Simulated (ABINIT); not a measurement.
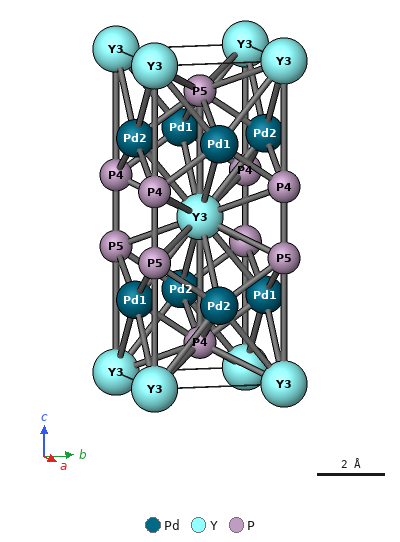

**Figure 1.** The structure as given in the input (ball-and-stick view of the cell 2 times as large as that of the calculation, set on its symmetry axes, seen slightly off an axis; atoms are numbered from 1 in the order of the input). An atom can appear more than once, as a periodic image.

# YPd2P2: positron calculation (part 1 of 2)

The run: positron calculation of YPd2P2 (I4/mmm, 5 atoms in the cell). Method and program: Kohn-Sham DFT of a periodic cell, LDA, JTH PAW LDA v2.0, no spin polarisation (ABINIT 10.8.3).

The structure derives from a Materials Project entry.

**Output**
```
.Version 10.8.3 of ABINIT
 DATASET    1 : space group I4/m m m (#139); Bravais tI (body-center tetrag.)
================================================================================
 Values of the parameters that define the memory need for DATASET  1.
     intxc =       0    ionmov =       0      iscf =      17    lmnmax =      18
     lnmax =       6     mgfft =      40  mpssoang =       3    mqgrid =    3001
     natom =       5  nloc_mem =       2    nspden =       1   nspinor =       1
    nsppol =       1      nsym =      16    n1xccc =       1    ntypat =       3
    occopt =       3   xclevel =       1
       mpw =        1713          nfft =       64000          nkpt =          30
 PAW method is used; the additional fine FFT grid is defined by:
   mgfftf=        60    nfftf =    216000
================================================================================
================================================================================

 DATASET    2 : space group I4/m m m (#139); Bravais tI (body-center tetrag.)
================================================================================
 Values of the parameters that define the memory need for DATASET  2.
     intxc =       0    ionmov =       0      iscf =      17    lmnmax =      18
     lnmax =       6     mgfft =      40  mpssoang =       3    mqgrid =    3001
     natom =       5  nloc_mem =       2    nspden =       1   nspinor =       1
    nsppol =       1      nsym =      16    n1xccc =       1    ntypat =       3
    occopt =       2   xclevel =       1
       mpw =         839          nfft =       64000          nkpt =           1
 PAW method is used; the additional fine FFT grid is defined by:
   mgfftf=        60    nfftf =    216000
================================================================================
================================================================================

--------------------------------------------------------------------------------
------------- Echo of variables that govern the present computation ------------
--------------------------------------------------------------------------------
 -outvars: echo values of preprocessed input variables --------
            acell      1.8897261259E+00  1.8897261259E+00  1.8897261259E+00 Bohr
              amu      1.06420000E+02  8.89058500E+01  3.09737620E+01
             ecut      1.60000000E+01 Hartree
           getden1          0
           getden2          1
              ixc           7
      ixcpositron1          1
      ixcpositron2         31
           jdtset        1    2
           kptopt1          1
           kptopt2          0
         kptrlatt        6    0    0      0    6    0      0    0    6
          kptrlen1     4.63227259E+01
          kptrlen2     3.00000000E+01
            natom           5
            nband1         35
            nband2          1
           ndtset           2
            ngfft          40      40      40
          ngfftdg          60      60      60
             nkpt1         30
             nkpt2          1
            nline1          4
            nline2         10
           nnsclo1          0
           nnsclo2          2
            nstep          80
             nsym          16
           ntypat           3
           occopt1          3
           occopt2          2
        optforces1          2
        optforces2          0
        optstress1          1
        optstress2          0
        pawecutdg      3.20000000E+01 Hartree
         positron1          0
         positron2          1
           prtden1          1
           prtden2          0
        prtebands           0
           prteig           0
            prtwf           0
            rprim     -2.0427442400E+00  2.0427442400E+00  4.9285258100E+00
                       2.0427442400E+00 -2.0427442400E+00  4.9285258100E+00
                       2.0427442400E+00  2.0427442400E+00 -4.9285258100E+00
           shiftk1     0.00000000E+00  0.00000000E+00  0.00000000E+00
           shiftk2     5.00000000E-01  5.00000000E-01  5.00000000E-01
          spgroup         139
           toldfe1     0.00000000E+00 Hartree
           toldfe2     1.00000000E-07 Hartree
           tolvrs1     1.00000000E-10
           tolvrs2     0.00000000E+00
           tsmear1     1.83746611E-03 Hartree
           tsmear2     1.00000000E-02 Hartree
            typat      1  1  2  3  3
           useylm           1
           xangst      2.0427442400E+00  2.3500188930E-16  2.4642629050E+00
                       1.1750094465E-16  2.0427442400E+00  2.4642629050E+00
                       0.0000000000E+00  0.0000000000E+00  0.0000000000E+00
                       1.2305170933E-17 -3.8308356496E-17  6.0183267599E+00
                      -1.7176248674E-17  5.9039701730E-19  3.8387248601E+00
            xcart      3.8602271589E+00  4.4408920985E-16  4.6567819927E+00
                       2.2204460493E-16  3.8602271589E+00  4.6567819927E+00
                       0.0000000000E+00  0.0000000000E+00  0.0000000000E+00
                       2.3253402995E-17 -7.2392302111E-17  1.1372989312E+01
                      -3.2458405865E-17  1.1156886682E-18  7.2541386583E+00
             xred      2.5000000000E-01  7.5000000000E-01  5.0000000000E-01
                       7.5000000000E-01  2.5000000000E-01  5.0000000000E-01
                       0.0000000000E+00  0.0000000000E+00  0.0000000000E+00
                       6.1056054000E-01  6.1056054000E-01 -6.3647678095E-18
                       3.8943946000E-01  3.8943946000E-01 -4.0596985497E-18
            znucl       46.00000   39.00000   15.00000

================================================================================

 chkinp: Checking input parameters for consistency, jdtset=   1.

 chkinp: Checking input parameters for consistency, jdtset=   2.

================================================================================
== DATASET  1 ==================================================================

--- !DatasetInfo
iteration_state: {dtset: 1, }
dimensions: {natom: 5, nkpt: 30, mband: 35, nsppol: 1, nspinor: 1, nspden: 1, mpw: 1713, }
cutoff_energies: {ecut:  16.0, pawecutdg:  32.0, }
electrons: {nelect:   5.70000000E+01, charge:   0.00000000E+00, occopt:   3.00000000E+00, tsmear:   1.83746611E-03, }
meta: {optdriver: 0, ionmov: 0, optcell: 0, iscf: 17, paral_kgb: 0, }
...

 Exchange-correlation functional for the present dataset will be:
  LDA: Perdew-Wang 92 LSD fit to Ceperley-Alder data - ixc=7
  J.P.Perdew and Y.Wang, PRB 45, 13244 (1992)

 Real(R)+Recip(G) space primitive vectors, cartesian coordinates (Bohr,Bohr^-1):
 R(1)= -3.8602272  3.8602272  9.3135640  G(1)=  0.0000000  0.1295261  0.0536851
 R(2)=  3.8602272 -3.8602272  9.3135640  G(2)=  0.1295261  0.0000000  0.0536851
 R(3)=  3.8602272  3.8602272 -9.3135640  G(3)=  0.1295261  0.1295261  0.0000000
 Unit cell volume ucvol=  5.5513885E+02 bohr^3
 Angles (23,13,12)=  1.38097460E+02  1.38097460E+02  6.07537665E+01 degrees

 Coarse grid specifications (used for wave-functions):

 getcut: wavevector=  0.0000  0.0000  0.0000  ngfft=  40  40  40
         ecut(hartree)=     16.000   => boxcut(ratio)=   2.05790

 Fine grid specifications (used for densities):

 getcut: wavevector=  0.0000  0.0000  0.0000  ngfft=  60  60  60
         ecut(hartree)=     32.000   => boxcut(ratio)=   2.18324

--- Pseudopotential description ------------------------------------------------
- pspini: atom type   1  psp file is ./Pd.LDA_PW-JTH.xml
 Pseudopotential format is: paw10
 basis_size (lnmax)=  6 (lmn_size= 18), orbitals=   0   0   1   1   2   2
 Spheres core radius: rc_sph= 2.51164926
 Shapefunction is SIN type: shapef(r)=[sin(pi*r/rshp)/(pi*r/rshp)]**2
 Radius for shape functions =  2.51164926
 Compensation charge density is not taken into account in XC energy/potential

- pspini: atom type   2  psp file is ./Y.LDA_PW-JTH.xml
 Pseudopotential format is: paw10
 basis_size (lnmax)=  6 (lmn_size= 18), orbitals=   0   0   1   1   2   2
 Spheres core radius: rc_sph= 2.22006614
 Shapefunction is BESSEL type: shapef(r,l)=aa(1,l)*jl(q(1,l)*r)+aa(2,l)*jl(q(2,l)*r)
 Radius for shape functions =  1.86063522
 Compensation charge density is not taken into account in XC energy/potential

- pspini: atom type   3  psp file is ./P.LDA_PW-JTH.xml
 Pseudopotential format is: paw10
 basis_size (lnmax)=  4 (lmn_size=  8), orbitals=   0   0   1   1
 Spheres core radius: rc_sph= 1.60765221
 Shapefunction is SIN type: shapef(r)=[sin(pi*r/rshp)/(pi*r/rshp)]**2
 Radius for shape functions =  1.60765221
 Compensation charge density is not taken into account in XC energy/potential

   5.95474884E+03                                ecore*ucvol(ha*bohr**3)
--------------------------------------------------------------------------------

================================================================================

--- !BeginCycle
iteration_state: {dtset: 1, }
solver: {iscf: 17, nstep: 80, nline: 4, wfoptalg: 10, }
tolerances: {tolvrs: 1.00E-10, }
...

     iter   Etot(hartree)      deltaE(h)  residm     nres2
 ETOT  1  -295.86243628972    -2.959E+02 5.914E+01 4.473E+02
 ETOT  2  -312.37964869814    -1.652E+01 5.772E-02 4.562E+02
 ETOT  3  -310.82771548462     1.552E+00 1.365E-01 1.355E+02
 ETOT  4  -310.63017034694     1.975E-01 7.311E-02 2.696E+01
 ETOT  5  -310.70076799058    -7.060E-02 9.550E-03 2.960E+01
 ETOT  6  -310.66986288435     3.091E-02 4.481E-02 2.003E+01
 ETOT  7  -310.65288208880     1.698E-02 9.545E-03 1.596E+01
 ETOT  8  -310.61144994623     4.143E-02 7.167E-03 3.528E+00
 ETOT  9  -310.61359726214    -2.147E-03 3.324E-03 4.577E-01
 ETOT 10  -310.61407767964    -4.804E-04 5.136E-03 3.101E-01
 ETOT 11  -310.61411460607    -3.693E-05 3.379E-03 2.186E-01
 ETOT 12  -310.61374467869     3.699E-04 1.290E-03 2.224E-02
 ETOT 13  -310.61373520154     9.477E-06 1.142E-03 4.721E-02
 ETOT 14  -310.61377524491    -4.004E-05 4.925E-04 5.484E-02
 ETOT 15  -310.61372595880     4.929E-05 8.636E-04 2.003E-02
 ETOT 16  -310.61371171525     1.424E-05 3.530E-04 5.619E-03
 ETOT 17  -310.61370506906     6.646E-06 1.017E-03 1.379E-04
 ETOT 18  -310.61370667972    -1.611E-06 3.002E-04 1.870E-04
 ETOT 19  -310.61370660312     7.660E-08 7.752E-04 1.696E-05
 ETOT 20  -310.61370661484    -1.173E-08 2.086E-04 5.136E-07
 ETOT 21  -310.61370662412    -9.276E-09 4.470E-04 1.232E-06
 ETOT 22  -310.61370662459    -4.686E-10 1.588E-04 1.234E-07
 ETOT 23  -310.61370662470    -1.152E-10 2.300E-04 3.673E-08
 ETOT 24  -310.61370662470    -2.274E-13 1.148E-04 1.744E-09
 ETOT 25  -310.61370662473    -2.302E-11 1.138E-04 3.287E-09
 ETOT 26  -310.61370662473     1.705E-12 8.028E-05 3.892E-10
 ETOT 27  -310.61370662472     3.979E-13 7.098E-05 1.918E-11

 At SCF step   27       nres2   =  1.92E-11 < tolvrs=  1.00E-10 =>converged.

 Cartesian components of stress tensor (hartree/bohr^3)
  sigma(1 1)=  2.97530917E-04  sigma(3 2)=  0.00000000E+00
  sigma(2 2)=  2.97530917E-04  sigma(3 1)=  0.00000000E+00
  sigma(3 3)=  2.55651506E-04  sigma(2 1)=  0.00000000E+00

--- !ResultsGS
iteration_state: {dtset: 1, }
comment   : Summary of ground state results
lattice_vectors:
- [ -3.8602272,   3.8602272,   9.3135640, ]
- [  3.8602272,  -3.8602272,   9.3135640, ]
- [  3.8602272,   3.8602272,  -9.3135640, ]
lattice_lengths: [  10.79561,   10.79561,   10.79561, ]
lattice_angles: [138.097, 138.097,  60.754, ] # degrees, (23, 13, 12)
lattice_volume:   5.5513885E+02
convergence: {deltae:  3.979E-13, res2:  1.918E-11, residm:  7.098E-05, diffor: null, }
etotal    :  -3.10613707E+02
entropy   :   0.00000000E+00
fermie    :   4.37835539E-01
cartesian_stress_tensor: # hartree/bohr^3
- [  2.97530917E-04,   0.00000000E+00,   0.00000000E+00, ]
- [  0.00000000E+00,   2.97530917E-04,   0.00000000E+00, ]
- [  0.00000000E+00,   0.00000000E+00,   2.55651506E-04, ]
pressure_GPa:  -8.3430E+00
xred      :
- [  2.5000E-01,   7.5000E-01,   5.0000E-01, Pd]
- [  7.5000E-01,   2.5000E-01,   5.0000E-01, Pd]
- [  0.0000E+00,   0.0000E+00,   0.0000E+00,  Y]
- [  6.1056E-01,   6.1056E-01,  -6.3648E-18,  P]
- [  3.8944E-01,   3.8944E-01,  -4.0597E-18,  P]
cartesian_forces: # hartree/bohr
- [  1.25623296E-20,   3.59507025E-19,  -3.46944695E-19, ]
- [  1.25623296E-20,   3.59507025E-19,  -3.46944695E-19, ]
- [  1.25623296E-20,   3.59507025E-19,  -3.46944695E-19, ]
- [ -3.24670357E-19,  -3.44717261E-18,   1.01330422E-02, ]
- [  2.86983369E-19,   2.36865154E-18,  -1.01330422E-02, ]
force_length_stats: {min:   4.99773683E-19, max:   1.01330422E-02, mean:   4.05321686E-03, }
...

 Integrated electronic density in atomic spheres:
 ------------------------------------------------
 Atom  Sphere_radius  Integrated_density
    1        2.51165         17.09956728
    2        2.51165         17.09956728
    3        2.22007          8.04897141
    4        1.60765          1.55898563
    5        1.60765          1.55898563

================================================================================

 ----iterations are completed or convergence reached----

 Mean square residual over all n,k,spin=   30.059E-08; max=  70.981E-06
 reduced coordinates (array xred) for    5 atoms
       0.250000000000      0.750000000000      0.500000000000
       0.750000000000      0.250000000000      0.500000000000
       0.000000000000      0.000000000000      0.000000000000
       0.610560540000      0.610560540000     -0.000000000000
       0.389439460000      0.389439460000     -0.000000000000
 rms dE/dt=  5.9688E-02; max dE/dt=  9.4375E-02; dE/dt below (all hartree)
    1       0.000000000000      0.000000000000     -0.000000000000
    2       0.000000000000      0.000000000000      0.000000000000
    3       0.000000000000      0.000000000000      0.000000000000
    4      -0.094374736514     -0.094374736514      0.094374736514
    5       0.094374736514      0.094374736514     -0.094374736514

 cartesian coordinates (angstrom) at end:
    1      2.04274424000000     0.00000000000000     2.46426290500000
    2      0.00000000000000     2.04274424000000     2.46426290500000
    3      0.00000000000000     0.00000000000000     0.00000000000000
    4      0.00000000000000    -0.00000000000000     6.01832675991508
    5     -0.00000000000000     0.00000000000000     3.83872486008493

 cartesian forces (hartree/bohr) at end:
    1      0.00000000000000     0.00000000000000    -0.00000000000000
    2      0.00000000000000     0.00000000000000    -0.00000000000000
    3      0.00000000000000     0.00000000000000    -0.00000000000000
    4     -0.00000000000000    -0.00000000000000     0.01013304215895
    5      0.00000000000000     0.00000000000000    -0.01013304215895
 frms,max,avg= 3.7000638E-03 1.0133042E-02   0.000E+00  0.000E+00  0.000E+00 h/b
```

The ABINIT run behind this (5 atoms in its input) took 3.3 min of wall time on one thread of AMD EPYC 7R43 (Zen 3). The command was `abinit run.abi > log 2>&1`. The host was shared, so the time is rough.
